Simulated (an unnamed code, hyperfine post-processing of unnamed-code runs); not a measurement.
# NaGdO2: isotropic lines and sites in a paramagnetic 23Na spectrum

Calculated values: DFT, PBEsol+U, plane-wave PAW, default files (PAW set soft_2), collinear spin, scalar-relativistic (unnamed code), contact and point-dipole shifts scaled to 320 K with Θ = 0 K (a pure Curie law); spin-only moments, above the ordering temperature.

```
Gd Na O
1.0
    -2.33035    2.33035    5.25955
     2.33035   -2.33035    5.25955
     2.33035    2.33035   -5.25955
Gd Na O
2 2 4
Direct
  0.75000 0.25000 0.50000
  0.00000 0.00000 0.00000
  0.25000 0.75000 0.50000
  0.50000 0.50000 0.00000
  0.77937 0.77937 0.00000
  0.52937 0.02937 0.50000
  0.97063 0.47063 0.50000
  0.22063 0.22063 0.00000
```

23Na MAS at 11.7 T (131.8 MHz), 62.5 kHz, 320 K; contact and dipolar shift alone, no orbital or quadrupolar part; lines under 1.5 % of the strongest are left out. Lines of the NMR spectrum (strongest = 100):

```csv
position (ppm),intensity
-2063.5,3.4
-1589.4,11
-1115.4,39
-641.4,30
-167.3,67
306.7,100
780.8,23
1254.8,2.9
```

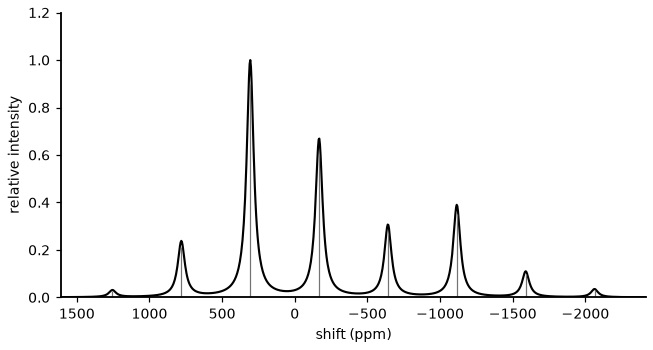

The NMR spectrum, broadened with Lorentzians of width 59 ppm; bars mark the lines.

Q: Find the isotropic shifts among the lines and assign them to the Na sites.

Sidebands are spaced by 474 ppm (the spinning rate over the resonance of 131.8 MHz). An isotropic line need not be the tallest: it is the area-weighted centre of its own family of sidebands, and the one that stays put when the rate is changed. Isotropic shifts: -167 ppm for atom 3 and the 1 atom equivalent to it (10 Gd through links of 82 to 89° (12), 98° (4) and 180° (2)), reduced anisotropy -1541 ppm.

Run time: 14 s on 4 threads of Arm Neoverse V1, shared host (unnamed code, SCF and fields at the nuclei, PBEsol+U, spin-polarised, NaGdO2, 8 atoms, k-mesh 7×7×7, cutoff 420 eV).

[Logs are printed without paths, hosts, clocks, repeated set-up lines and the standing remarks that a program may print on its own settings, such as how far it seeks lower states.]

[Hosts, paths, dates, database ids (printed as entryN), source tags and the programs' standing remarks are cut or masked in the printed files.]
